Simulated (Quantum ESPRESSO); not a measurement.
**How volume moves the moments of CuF2**

Aim: follow moments and order energies of CuF2 with volume.

Method: PBE with U = 6 eV on Cu d (ortho-atomic projectors); plane waves with GBRV 1.5 PBE potentials, no spin-orbit coupling, in Quantum ESPRESSO 7.5.

## (1) The structure

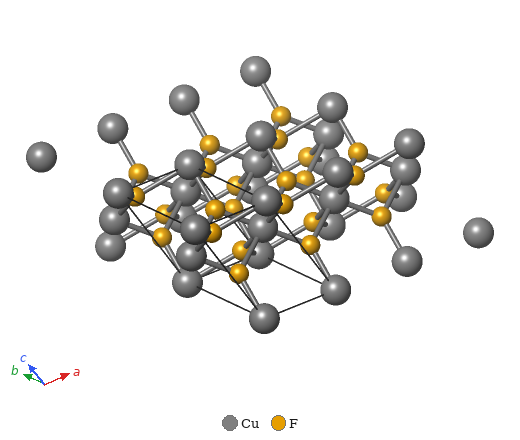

The starting structure, seen from a free direction (copper grey, fluorine orange). 3×2×1 cells are drawn. Bonds to atoms that aren't drawn are left out. Some periodic images of atoms are drawn too.

The cell comes from the Crystallography Open Database.

## (2) Volume 0.92, ferro ++

All lengths scale alike; the factor is that of the volume. Atoms keep their fractional places. Seeded atoms are those given a starting moment.

Input file pw.in:

```
&CONTROL
  calculation = 'scf'
  prefix = 'pwscf'
  outdir = './tmp'
  pseudo_dir = './pseudo'
  disk_io = 'nowf'
  tprnfor = .true.
  tstress = .true.
/
&SYSTEM
  ibrav = 0
  nat = 6
  ntyp = 2
  ecutwfc = 40
  ecutrho = 280
  nbnd = 45
  occupations = 'smearing'
  smearing = 'fd'
  degauss = 0.00367493
  nspin = 2
  starting_magnetization(1) = 0.0526
  starting_magnetization(2) = 0
/
&ELECTRONS
  conv_thr = 1.2d-08
  electron_maxstep = 150
  mixing_beta = 0.3
/
ATOMIC_SPECIES
Cu     63.5460 cu_pbe_v1.2.uspp.F.UPF
F      18.9984 f_pbe_v1.4.uspp.F.UPF
CELL_PARAMETERS bohr
   6.1019160246    0.0000000000    0.0000000000
   0.0000000000    8.3441863709    0.0000000000
  -5.1220591294    0.0000000000    8.3789839318
ATOMIC_POSITIONS crystal
Cu      0.0000000000    0.0000000000    0.0000000000
Cu      0.0000000000    0.5000000000    0.5000000000
F       0.2560000000    0.3000000000    0.3000000000
F       0.7440000000    0.8000000000    0.2000000000
F       0.7440000000    0.7000000000    0.7000000000
F       0.2560000000    0.2000000000    0.8000000000
K_POINTS automatic
8 8 8 0 0 0
HUBBARD {ortho-atomic}
U Cu-3d 6.0000
```

Command:

```console
OMP_NUM_THREADS=1 mpirun -n 4 pw.x -nk 4 -in pw.in > pw.out
```

The log of the run:

```text
Program PWSCF v.7.5 starts

     Message from routine setup:
     using ibrav=0 with symmetry is DISCOURAGED, use correct ibrav instead

     K-points division:     npool     =       4
     Subspace diagonalization in iterative solution of the eigenvalue problem:

     bravais-lattice index     =            0
     lattice parameter (alat)  =       6.1019  a.u.
     unit-cell volume          =     426.6204 (a.u.)^3
     number of atoms/cell      =            6
     number of atomic types    =            2
     number of electrons       =        66.00
     number of Kohn-Sham states=           45
     kinetic-energy cutoff     =      40.0000  Ry
     charge density cutoff     =     280.0000  Ry
     scf convergence threshold =      1.2E-08
     mixing beta               =       0.3000
     number of iterations used =            8  plain     mixing
     Exchange-correlation=  SLA  PW   PBX  PBC
                           (   1   4   3   4   0   0   0)
     Hubbard projectors: ortho-atomic
     Hubbard parameters of DFT+U (Dudarev formulation) in eV:
     U(Cu-3d) =  6.0000

     Internal variables: lda_plus_u =T, lda_plus_u_kind = 0

     Internal variables: orbital_resolved =F, hub_pot_fix =F, apply_U = F

     celldm(1)=   6.101916  celldm(2)=   0.000000  celldm(3)=   0.000000
     celldm(4)=   0.000000  celldm(5)=   0.000000  celldm(6)=   0.000000

     crystal axes: (cart. coord. in units of alat)
               a(1) = (   1.000000   0.000000   0.000000 )
               a(2) = (   0.000000   1.367470   0.000000 )
               a(3) = (  -0.839418   0.000000   1.373173 )

     reciprocal axes: (cart. coord. in units 2 pi/alat)
               b(1) = (  1.000000 -0.000000  0.611298 )
               b(2) = (  0.000000  0.731278 -0.000000 )
               b(3) = (  0.000000  0.000000  0.728241 )

     PseudoPot. # 1 for Cu read from file:
     cu_pbe_v1.2.uspp.F.UPF
     Pseudo is Ultrasoft + core correction, Zval = 19.0

     PseudoPot. # 2 for F  read from file:
     f_pbe_v1.4.uspp.F.UPF
     Pseudo is Ultrasoft, Zval =  7.0

     atomic species   valence    mass     pseudopotential
     Cu               19.00    63.54600     Cu( 1.00)
     F                 7.00    18.99840     F ( 1.00)

     Starting magnetic structure
     atomic species   magnetization
     Cu              0.053
     F               0.000

      4 Sym. Ops., with inversion, found ( 2 have fractional translation)

   Cartesian axes

     site n.     atom                  positions (alat units)
         1        Cu     tau(   1) = (   0.0000000   0.0000000   0.0000000  )
         2        Cu     tau(   2) = (  -0.4197091   0.6837349   0.6865863  )
         3        F      tau(   3) = (   0.0041746   0.4102410   0.4119518  )
         4        F      tau(   4) = (   0.5761164   1.0939759   0.2746345  )
         5        F      tau(   5) = (   0.1564073   0.9572289   0.9612208  )
         6        F      tau(   6) = (  -0.4155345   0.2734940   1.0985381  )

     number of k points=   170  Fermi-Dirac smearing, width (Ry)=  0.0037

     Number of k-points >= 100: set verbosity='high' to print them.

     Dense  grid:    33779 G-vectors     FFT dimensions: (  36,  48,  54)

     Smooth grid:    14565 G-vectors     FFT dimensions: (  25,  36,  40)

     Generating pointlists ...
     new r_m :   0.2369 (alat units)  1.4457 (a.u.) for type    1
     new r_m :   0.2369 (alat units)  1.4457 (a.u.) for type    2

     Initial potential from superposition of free atoms

     starting charge      64.0000, renormalised to      66.0000

     STARTING HUBBARD OCCUPATIONS:

     =================== HUBBARD OCCUPATIONS ===================
     ------------------------ ATOM    1 ------------------------
     Tr[ns(  1)] (up, down, total) =   5.00000  3.00000  8.00000
     Atomic magnetic moment for atom   1 =   2.00000
     [... lines left out ...]
     ------------------------ ATOM    2 ------------------------
     Tr[ns(  2)] (up, down, total) =   5.00000  3.00000  8.00000
     Atomic magnetic moment for atom   2 =   2.00000
     [... lines left out ...]
     Number of occupied Hubbard levels =   16.0000

     Atomic wfc used for Hubbard projectors are orthogonalized

     Starting wfcs are   42 randomized atomic wfcs +    3 random wfcs

     Self-consistent Calculation

     iteration #  1     ecut=    40.00 Ry     beta= 0.30
     Davidson diagonalization with overlap
     ethr =  1.00E-02,  avg # of iterations =  5.6

     =================== HUBBARD OCCUPATIONS ===================
     ------------------------ ATOM    1 ------------------------
     Tr[ns(  1)] (up, down, total) =   4.92895  4.09218  9.02112
     Atomic magnetic moment for atom   1 =   0.83677
     [... lines left out ...]
     ------------------------ ATOM    2 ------------------------
     Tr[ns(  2)] (up, down, total) =   4.92895  4.09218  9.02112
     Atomic magnetic moment for atom   2 =   0.83677
     [... lines left out ...]
     Number of occupied Hubbard levels =   18.0422

     Threshold (ethr) on eigenvalues was too large:
     Diagonalizing with lowered threshold

     Davidson diagonalization with overlap
     ethr =  8.90E-04,  avg # of iterations =  1.1

     total energy              =   -1001.70118189 Ry
     estimated scf accuracy    <       0.65161833 Ry

     total magnetization       =     2.00 Bohr mag/cell
     absolute magnetization    =     2.14 Bohr mag/cell

     iteration #  2     ecut=    40.00 Ry     beta= 0.30
     Davidson diagonalization with overlap
     ethr =  9.87E-04,  avg # of iterations =  2.0

     total energy              =   -1001.87890439 Ry
     estimated scf accuracy    <       0.07077136 Ry

     total magnetization       =     2.00 Bohr mag/cell
     absolute magnetization    =     2.06 Bohr mag/cell

     [... further iterations left out ...]

     iteration # 16     ecut=    40.00 Ry     beta= 0.30
     Davidson diagonalization with overlap
     ethr =  4.14E-11,  avg # of iterations =  2.8

     total energy              =   -1001.89038012 Ry
     estimated scf accuracy    <       0.00000002 Ry

     total magnetization       =     2.00 Bohr mag/cell
     absolute magnetization    =     2.11 Bohr mag/cell

     iteration # 17     ecut=    40.00 Ry     beta= 0.30
     Davidson diagonalization with overlap
     ethr =  2.96E-11,  avg # of iterations =  1.0

     Magnetic moment per site  (integrated on atomic sphere of radius R)
     atom   1 (R=0.237)  charge= 16.1454  magn=  0.8179
     atom   2 (R=0.237)  charge= 16.1454  magn=  0.8179
     atom   3 (R=0.237)  charge=  6.2575  magn=  0.0809
     atom   4 (R=0.237)  charge=  6.2575  magn=  0.0809
     atom   5 (R=0.237)  charge=  6.2575  magn=  0.0809
     atom   6 (R=0.237)  charge=  6.2575  magn=  0.0809

     End of self-consistent calculation

     =================== HUBBARD OCCUPATIONS ===================
     ------------------------ ATOM    1 ------------------------
     Tr[ns(  1)] (up, down, total) =   4.96694  4.14623  9.11318
     Atomic magnetic moment for atom   1 =   0.82071
     [... lines left out ...]
     ------------------------ ATOM    2 ------------------------
     Tr[ns(  2)] (up, down, total) =   4.96694  4.14623  9.11318
     Atomic magnetic moment for atom   2 =   0.82071
     [... lines left out ...]
     Number of occupied Hubbard levels =   18.2264

     Number of k-points >= 100: set verbosity='high' to print the bands.

     the Fermi energy is     7.7438 ev

!    total energy              =   -1001.89038013 Ry
     estimated scf accuracy    <       0.00000001 Ry
     smearing contrib. (-TS)   =      -0.00000000 Ry
     internal energy E=F+TS    =   -1001.89038013 Ry

     The total energy is F=E-TS. E is the sum of the following terms:
     one-electron contribution =    -767.19470580 Ry
     hartree contribution      =     416.80671750 Ry
     xc contribution           =    -115.29328482 Ry
     ewald contribution        =    -536.30924607 Ry
     Hubbard energy            =       0.10013906 Ry

     total magnetization       =     2.00 Bohr mag/cell
     absolute magnetization    =     2.11 Bohr mag/cell

     convergence has been achieved in  17 iterations

     Forces acting on atoms (cartesian axes, Ry/au):

     atom    1 type  1   force =     0.00000000    0.00000000    0.00000000
     atom    2 type  1   force =     0.00000000    0.00000000    0.00000000
     atom    3 type  2   force =     0.02876950   -0.00313599   -0.00312994
     atom    4 type  2   force =    -0.02876950   -0.00313599    0.00312994
     atom    5 type  2   force =    -0.02876950    0.00313599    0.00312994
     atom    6 type  2   force =     0.02876950    0.00313599   -0.00312994

     Total force =     0.058217     Total SCF correction =     0.000047

     Computing stress (Cartesian axis) and pressure

          total   stress  (Ry/bohr**3)                   (kbar)     P=      211.57
   0.00147596   0.00000000  -0.00039498          217.12        0.00      -58.10
   0.00000000   0.00142277   0.00000000            0.00      209.30        0.00
  -0.00039498   0.00000000   0.00141594          -58.10        0.00      208.29

=------------------------------------------------------------------------------=
   JOB DONE.
=------------------------------------------------------------------------------=
```

Wall time 3.1 min (4 MPI ranks of Arm Neoverse V2, shared host); peak memory 0.9 GiB.

Spin moment in the atom's sphere by atom:

```csv
atom,spin moment in the atom's sphere (μB)
Cu1,0.818
Cu2,0.818
F3,0.081
F4,0.081
F5,0.081
F6,0.081
```

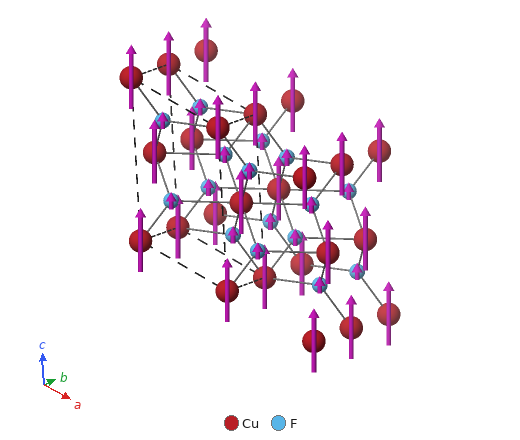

Spin moment in the atom's sphere as arrows, the longest 0.818 μB. Up and down stand for the sign. Arrows give size and sign along the axis of quantisation, drawn up and down the page. Each arrow also spans its atom, so small moments look longer than they are. Bonds to atoms that aren't drawn are left out. 2×2×1 cells are drawn. Some periodic images of atoms are drawn too.

This step gave:

| Item | Value |
| --- | --- |
| smearing term TS | 7.35e-12 eV |
| pressure | 21.16 GPa |
| magnetization | 2 μB |
| absolute magnetization | 2.111 μB |
| final state | ferromagnetic |

## (3) Volume 0.92, antiferro +-

pw.in, as its differences from that of step 2:

```diff
@@ -12,6 +12,6 @@
   nat = 6
-  ntyp = 2
+  ntyp = 3
   ecutwfc = 40
   ecutrho = 280
-  nbnd = 45
+  nbnd = 44
   occupations = 'smearing'
@@ -21,3 +21,4 @@
   starting_magnetization(1) = 0.0526
-  starting_magnetization(2) = 0
+  starting_magnetization(2) = -0.0526
+  starting_magnetization(3) = 0
 /
@@ -29,3 +30,4 @@
 ATOMIC_SPECIES
-Cu     63.5460 cu_pbe_v1.2.uspp.F.UPF
+Cu1    63.5460 cu_pbe_v1.2.uspp.F.UPF
+Cu2    63.5460 cu_pbe_v1.2.uspp.F.UPF
 F      18.9984 f_pbe_v1.4.uspp.F.UPF
@@ -36,4 +38,4 @@
 ATOMIC_POSITIONS crystal
-Cu      0.0000000000    0.0000000000    0.0000000000
-Cu      0.0000000000    0.5000000000    0.5000000000
+Cu1     0.0000000000    0.0000000000    0.0000000000
+Cu2     0.0000000000    0.5000000000    0.5000000000
 F       0.2560000000    0.3000000000    0.3000000000
@@ -45,2 +47,3 @@
 HUBBARD {ortho-atomic}
-U Cu-3d 6.0000
+U Cu1-3d 6.0000
+U Cu2-3d 6.0000
```

The log of the run:

```text
     [... lines left out ...]
Program PWSCF v.7.5 starts
     [... lines left out ...]
     number of atoms/cell      =            6
     [... lines left out ...]
     number of electrons       =        66.00
     number of Kohn-Sham states=           44
     kinetic-energy cutoff     =      40.0000  Ry
     charge density cutoff     =     280.0000  Ry
     scf convergence threshold =      1.2E-08
     [... lines left out ...]
      2 Sym. Ops., with inversion, found
     [... lines left out ...]
     number of k points=   260  Fermi-Dirac smearing, width (Ry)=  0.0037
     [... lines left out ...]
     iteration # 14     ecut=    40.00 Ry     beta= 0.30
     [... lines left out ...]
     Magnetic moment per site  (integrated on atomic sphere of radius R)
     atom   1 (R=0.237)  charge= 16.1480  magn=  0.7984
     atom   2 (R=0.237)  charge= 16.1489  magn= -0.7983
     atom   3 (R=0.237)  charge=  6.2567  magn=  0.0016
     atom   4 (R=0.237)  charge=  6.2561  magn= -0.0016
     atom   5 (R=0.237)  charge=  6.2567  magn=  0.0016
     atom   6 (R=0.237)  charge=  6.2561  magn= -0.0016
     [... lines left out ...]
     Tr[ns(  1)] (up, down, total) =   4.96215  4.15774  9.11989
     [... lines left out ...]
     Tr[ns(  2)] (up, down, total) =   4.15774  4.96215  9.11989
     [... lines left out ...]
     the Fermi energy is     7.1393 ev
!    total energy              =   -1001.89402518 Ry
     estimated scf accuracy    <       0.00000001 Ry
     smearing contrib. (-TS)   =      -0.00000000 Ry
     [... lines left out ...]
     total magnetization       =     0.00 Bohr mag/cell
     absolute magnetization    =     1.93 Bohr mag/cell
     convergence has been achieved in  14 iterations
     [... lines left out ...]
     Total force =     0.053359     Total SCF correction =     0.000105
     [... lines left out ...]
          total   stress  (Ry/bohr**3)                   (kbar)     P=      209.54
     [... lines left out ...]
```

The job ended after 4 min (4 MPI ranks; peak memory 1.2 GiB; 16 min of CPU time).

Spin moment in the atom's sphere by atom:

| atom | spin moment in the atom's sphere (μB) |
| --- | --- |
| Cu1 | 0.798 |
| Cu2 | -0.798 |
| F3 | 0.002 |
| F4 | -0.002 |
| F5 | 0.002 |
| F6 | -0.002 |

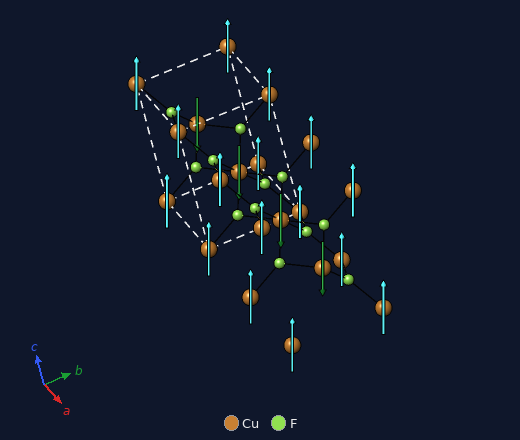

Spin moment in the atom's sphere as arrows, the longest 0.798 μB. Up and down stand for the sign. Arrows give size and sign along the axis of quantisation, drawn up and down the page. The two directions have two colours. Bonds to atoms that aren't drawn are left out. 3×1×1 cells are drawn. Some periodic images of atoms are drawn too.

Read from the output:

```yaml
smearing_term_ts: 6.94e-12 eV
pressure: 20.95 GPa
magnetization: 0 μB
absolute_magnetization: 1.93 μB
final_state: antiferromagnetic
```

## (4) Volume 0.92, no spin polarisation

pw.in, as its differences from that of step 3:

```diff
@@ -12,3 +12,3 @@
   nat = 6
-  ntyp = 3
+  ntyp = 2
   ecutwfc = 40
@@ -19,6 +19,2 @@
   degauss = 0.00367493
-  nspin = 2
-  starting_magnetization(1) = 0.0526
-  starting_magnetization(2) = -0.0526
-  starting_magnetization(3) = 0
 /
@@ -30,4 +26,3 @@
 ATOMIC_SPECIES
-Cu1    63.5460 cu_pbe_v1.2.uspp.F.UPF
-Cu2    63.5460 cu_pbe_v1.2.uspp.F.UPF
+Cu     63.5460 cu_pbe_v1.2.uspp.F.UPF
 F      18.9984 f_pbe_v1.4.uspp.F.UPF
@@ -38,4 +33,4 @@
 ATOMIC_POSITIONS crystal
-Cu1     0.0000000000    0.0000000000    0.0000000000
-Cu2     0.0000000000    0.5000000000    0.5000000000
+Cu      0.0000000000    0.0000000000    0.0000000000
+Cu      0.0000000000    0.5000000000    0.5000000000
 F       0.2560000000    0.3000000000    0.3000000000
@@ -47,3 +42,2 @@
 HUBBARD {ortho-atomic}
-U Cu1-3d 6.0000
-U Cu2-3d 6.0000
+U Cu-3d 6.0000
```

The log of the run:

```text
     [... lines left out ...]
Program PWSCF v.7.5 starts
     [... lines left out ...]
     number of atoms/cell      =            6
     [... lines left out ...]
     number of electrons       =        66.00
     number of Kohn-Sham states=           44
     kinetic-energy cutoff     =      40.0000  Ry
     charge density cutoff     =     280.0000  Ry
     scf convergence threshold =      1.2E-08
     [... lines left out ...]
      4 Sym. Ops., with inversion, found ( 2 have fractional translation)
     [... lines left out ...]
     number of k points=   170  Fermi-Dirac smearing, width (Ry)=  0.0037
     [... lines left out ...]
     iteration # 11     ecut=    40.00 Ry     beta= 0.30
     [... lines left out ...]
     Tr[ns(  1)] =   9.27475
     [... lines left out ...]
     Tr[ns(  2)] =   9.27475
     [... lines left out ...]
     the Fermi energy is     7.1482 ev
!    total energy              =   -1001.77233045 Ry
     estimated scf accuracy    <          2.2E-09 Ry
     smearing contrib. (-TS)   =      -0.00161556 Ry
     [... lines left out ...]
     convergence has been achieved in  11 iterations
     [... lines left out ...]
     Total force =     0.035996     Total SCF correction =     0.000012
     [... lines left out ...]
          total   stress  (Ry/bohr**3)                   (kbar)     P=      187.75
     [... lines left out ...]
```

Run time: 67 s. Hardware: 4 MPI ranks; peak memory 0.6 GiB.

Numbers from this step:

```yaml
smearing_term_ts: 0.02198 eV
pressure: 18.77 GPa
final_state: non-magnetic (no spin polarisation)
```

(Continued in part 2 of 2.)

[Logs and program files are shortened in this print: banners, set-up blocks, solver, clock and traceback lines can be left out without a mark of their own.]

[Logs are printed without paths, hosts, clocks, repeated set-up lines and the standing remarks that a program may print on its own settings, such as how far it seeks lower states.]

[Hosts, paths, dates, database ids (printed as entryN), source tags and the programs' standing remarks are cut or masked in the printed files.]

[Where a cell is said to come from a database of computed structures, the database is the Materials Project.]
